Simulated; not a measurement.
Single-point calculation, with input and output: ZrS$_{2}$

ZrS$_{2}$ (P-3m1, 3 atoms in the cell), computed with DFT LDA, scalar-relativistic, plane waves, PAW, PAW set soft_1, no spin polarisation.

The structure derives from an entry of the Crystallography Open Database. Figures and captions count atoms from 1; the log counts them from 0 in places.

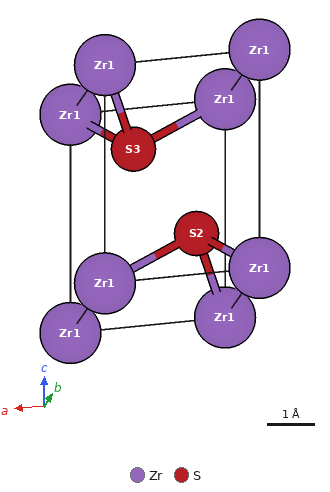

*The structure as given in the input (ball-and-stick view of the cell of the calculation, seen at an oblique angle; atoms are numbered from 1 in the order of the input).*

**The input**
```yaml
crystal:
  lattice:
    - [3.5119, 0.0, 0.0]
    - [-1.75595, 3.0413946156, 0.0]
    - [0.0, 0.0, 4.9712]
  atoms:
    - { symbol: Zr, position: [0.0, 0.0, 0.0] }
    - { symbol: S, position: [0.3333333333, 0.6666666667, 0.2570116239] }
    - { symbol: S, position: [0.6666666667, 0.3333333333, 0.7429883761] }
basis:
  ecutwfc: 420
kpoints:
  mp_grid: { grid: [12, 12, 6] }
hamiltonian:
  xc: lda
  pseudopotentials: { kind: paw, paw: { folder: soft_1 } }
scf:
  occupations: { method: gaussian, width: 0.05 }
output:
  forces: true
  stress: true
  eigenvalues: true
  write_density: true
  write_potential: true
  elf: true
  volumetric_format: npy
```

Machine: 1 thread of Arm Neoverse N1, 98 GiB of memory available, shared host.

Launch command:
```bash
dft run input.yaml --threads 1 --pin off --max-ram 2048MiB --backend cpu --events-out ev --progress --plain --runs-dir out
```

**Output**
```
Warning: [file] the record states the generating functional pbe (its physics header spells it `PBE`), which answers neither for hamiltonian.xc's functional nor for the lda family's — results may be inconsistent (PPs are generated against a specific XC)
Warning: [file] the record states the generating functional pbe (its physics header spells it `PBE`), which answers neither for hamiltonian.xc's functional nor for the lda family's — results may be inconsistent (PPs are generated against a specific XC)
Engine: dft, aarch64-unknown-linux-gnu
Pseudopotentials: kind: paw
Pseudopotential: Zr, paw, valence charge 12, recommended cutoff 420 eV (normal), [file]
Pseudopotential: S, paw, valence charge 6, recommended cutoff 420 eV (normal), [file]
Functional definition: SPW92
  exchange = slater_x
  correlation = pw_c
Crystal: 3 atoms, lattice volume = 53.098 Å³
Basis set: ecut = 420 eV, 1043 PW (Γ)
Bands: 16, of which v1, the nominal top of the filled ones, is band 12 counted from 1 (11 counted from 0)
Symmetry: 12 space group operations
Space group: P-3m1 (ITA 164), of the structure as read, at distance tolerance 3.8e-5 Å
k-points: 100 of 864
Non-local potential: Zr, projectors of the file, l = 0: 3, l = 1: 2, l = 2: 2, l = 3: 1
Non-local potential: S, projectors of the file, l = 0: 2, l = 1: 2, l = 2: 1
PAW form: soft (Blöchl's): semilocal exchange-correlation on the pseudo side does not see the compensation charge
PAW frozen core: Zr, regenerated for the run's functional, and the local potential with it (the file was generated under x = pbe(κ = 0.804, μ = 0.2195149727645171), c = pbe(β = 0.06672455060314922))
PAW frozen core: S, regenerated for the run's functional, and the local potential with it (the file was generated under x = pbe(κ = 0.804, μ = 0.2195149727645171), c = pbe(β = 0.06672455060314922))
PAW one-centre angular grid: Zr, 590 points (default); XC on 64 Gauss nodes
PAW one-centre angular grid: S, 110 points (default); XC on 64 Gauss nodes
Initial density: superposition of atomic densities (chi_scale 0.1, normalization cell, long waves kept (reshape's long-wave potential 0.01 eV rms))
Initial wavefunctions: pseudopotential atomic-orbital guess
Functional: x = slater, c = lda
SCF iter   1: F=—  HF=-5822.196465 eV  |F-HF|=—  |Δ(HF+E_count)|=         —  Δρ=6.30e-2  dr2=6.48e0  ethr=3.10e-3  ⟨swp⟩=6.2  Hψ=10129  notcnv=0
preconditioner: auto → none  [metal: Δε(μ)=0.017 eV  Ē_g=8.314 eV  σ=0.050 eV  W_gap=0.19  n_scr=8 (ndim 8)  ℏωp=20.4 eV  f_vac=0.000  D(μ)=0.38/eV (n_scr^D=0)  sad-step TF]
SCF iter   2: F=—  HF=-5821.390360 eV  |F-HF|=—  |Δ(HF+E_count)|=   8.06e-1  Δρ=4.38e-2  dr2=3.73e0  ethr=3.10e-3  ⟨swp⟩=2.7  Hψ=3232  notcnv=0
SCF iter   3: F=—  HF=-5820.556035 eV  |F-HF|=—  |Δ(HF+E_count)|=   8.34e-1  Δρ=1.10e-2  dr2=8.35e-2  ethr=3.10e-3  ⟨swp⟩=4.3  Hψ=4243  notcnv=0
SCF iter   4: F=—  HF=-5820.528188 eV  |F-HF|=—  |Δ(HF+E_count)|=   2.78e-2  Δρ=1.93e-3  dr2=2.57e-3  ethr=3.48e-4  ⟨swp⟩=2.4  Hψ=3254  notcnv=0
SCF iter   5: F=—  HF=-5820.527683 eV  |F-HF|=—  |Δ(HF+E_count)|=   5.05e-4  Δρ=4.31e-4  dr2=1.27e-4  ethr=1.07e-5  ⟨swp⟩=2.7  Hψ=2874  notcnv=0
SCF iter   6: F=—  HF=-5820.527655 eV  |F-HF|=—  |Δ(HF+E_count)|=   2.75e-5  Δρ=4.97e-5  dr2=1.17e-6  ethr=5.31e-7  ⟨swp⟩=2.9  Hψ=2839  notcnv=0
SCF iter   7: F=—  HF=-5820.527655 eV  |F-HF|=—  |Δ(HF+E_count)|=   4.11e-7  Δρ=4.29e-6  dr2=7.13e-9  ethr=4.17e-10  ⟨swp⟩=13.2  Hψ=13886  notcnv=0
SCF iter   8: F=-5820.527655 eV  HF=-5820.527655 eV  |F-HF|=1.64e-11  |Δ(HF+E_count)|=  7.04e-10  Δρ=4.71e-7  dr2=7.67e-11  ethr=2.97e-11  ⟨swp⟩=6.6  Hψ=9782  notcnv=0
SCF 1 converged in 8 iterations: F = -5820.527655 eV  dr2 = 7.67e-11
  greatest PAW one-centre occupation: 0.994 electrons in one spin orbital (limit 2), on the Zr atom at site 0 (counted from 0), in its partial waves of l = 0
SCF converged after 8 iterations
Free energy (F): -5820.527655 eV
Harris-Foulkes:  -5820.527655 eV  (|F-HF|=1.64e-11)
Internal energy: -5820.527655 eV  (E = F + TS)
E sigma→0 (E₀):  -5820.527655 eV
Entropy (-TS):   -0.000000 eV (-0.000 meV/atom)
Fermi energy:    11.306710 eV
--- Per-component energies (eV) ---
  E_band       = -88.140544
  E_kinetic    = 543.942460
  E_local      = -1028.914950  (includes V_loc(G=0)·N_el)
  E_nonlocal   = 150.164660
  E_hartree    = 360.859533
  E_xc         = -336.297167
  E_vxc        = -356.488506  (∫ρ·V_xc dr)
  E_paw        = -4013.358426  (= ΣΔE_a)
  E_vpaw       = -118.563430  (= ΣTr[D̂ρ^β])
  E_aug_tail   = -0.000023  (compensation charges beyond the density's cutoff)
  E_ewald      = -1497.600538
  E_core_change = 0.676796  (= ΣΔE_core)
  E_smearing   = -0.000000  (= −TS)
  E_closure    = 0.000000  (closes the sum)
  Σ components = -5820.527655   (vs F -5820.527655, Δ=0.00e0)
--- Forces (eV/Å), atoms counted from 1 ---
  atom   1  Zr    -0.00000000    -0.00000000     0.00000000
  atom   2  S     -0.00000000    -0.00000000     2.58005452
  atom   3  S     -0.00000000     0.00000000    -2.58005452
  max |Σ_I F_I| component: 4.44e-16 eV/Å
--- Stress (GPa, compression-positive) ---
       23.089055       0.000000       0.000000
        0.000000      23.089055       0.000000
        0.000000       0.000000      28.948003
  P = ⅓ Tr σ = 25.0420 GPa (250.420 kbar)
--- Band table (eV; the first three rows and the last of 100) ---
  k-point 0: bands = ["-37.7700", "-16.1061", "-15.8672", "-15.8672", "-3.4559", "-0.5241", "4.6615", "6.5250", "6.5250", "10.3931", "10.3931", "11.1593", "11.8487", "11.8487", "13.4421", "15.6307"]
  k-point 1: bands = ["-37.7700", "-16.1086", "-15.8672", "-15.8672", "-3.3279", "-0.8044", "5.0759", "6.5547", "6.5547", "10.2634", "10.2634", "10.4706", "11.8073", "11.8073", "13.6047", "15.9028"]
  k-point 2: bands = ["-37.7700", "-16.1136", "-15.8670", "-15.8670", "-2.9794", "-1.4132", "6.0969", "6.6174", "6.6174", "9.1123", "10.0254", "10.0254", "11.7140", "11.7140", "13.6976", "16.6303"]
  k-point 99: bands = ["-37.7228", "-16.2264", "-16.2264", "-15.9739", "-1.4355", "-1.4355", "5.8121", "5.8121", "7.1094", "7.7469", "8.6926", "8.6926", "12.6577", "13.6848", "13.6848", "17.0863"]
```

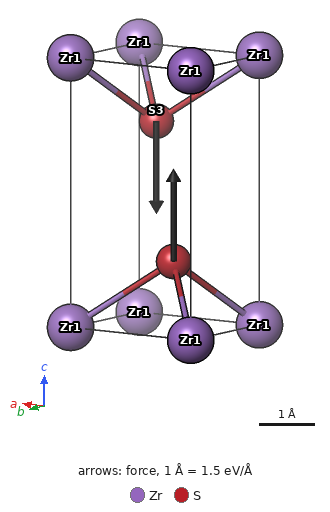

*Forces on the atoms as black arrows (ball-and-stick view of the cell of the calculation, seen at an oblique angle; atoms are numbered from 1 in the order of the input).*

The largest act on S2, S3 (2.58 eV/Å). The geometry is not a stationary point of this energy.

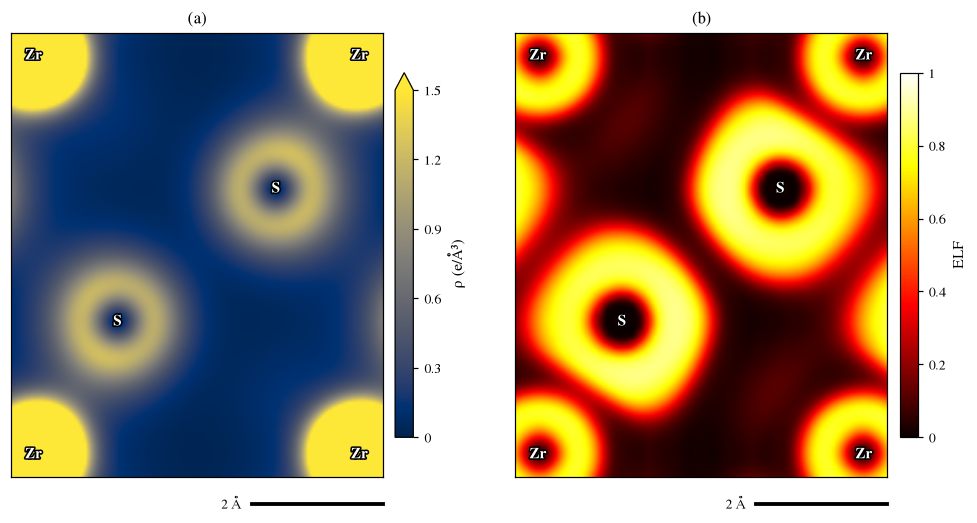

*(a) valence charge density (pseudo); (b) electron localisation function on the (110) plane of the conventional cell.*

Atoms in the plane: Zr and S. Zr–S (2.40 Å): the density is about 0.57 e/Å³ at the midpoint; the ELF is about 0.35 at the midpoint. Away from the nuclei the density in this plane falls to 0.03 e/Å³ at its lowest. The strong features right at Zr lie inside the PAW spheres (semicore, d or f shells) and say nothing about bonding. In a PAW calculation such maps are meaningful between the atoms, not at the nuclei.

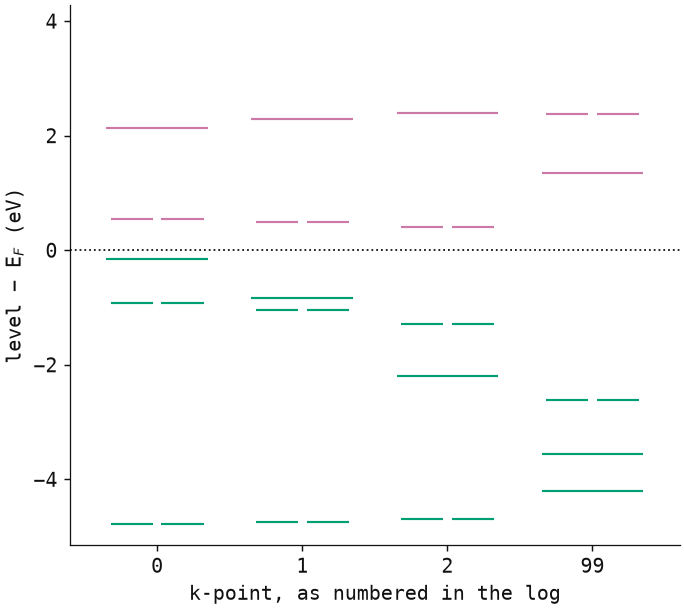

*Kohn–Sham levels near the Fermi level (dotted) at the few k-points that the log prints; levels within 0.02 eV of each other stand side by side.*

Among these points the highest filled and lowest empty levels are 0.55 eV apart; the gap on the full mesh, 0.30 eV, has an edge at a point that isn't printed.

**Summary**

- outcome: converged
- space group (tolerance 0.01 Å): P-3m1 (164)
- electrons treated: 24
- free energy: −5820.5277 eV
- Fermi energy: 11.307 eV
- gap on the k-point mesh: 0.30 eV
- pressure: 25.04 GPa
- largest force (length of the vector): 2.580 eV/Å
- wall time: 13 s
- peak memory: 0.34 GiB

**Notes**

The program warns: the PAW datasets were made with another functional. The cell is under a pressure of 25 GPa at this level, so it is not at its equilibrium volume.
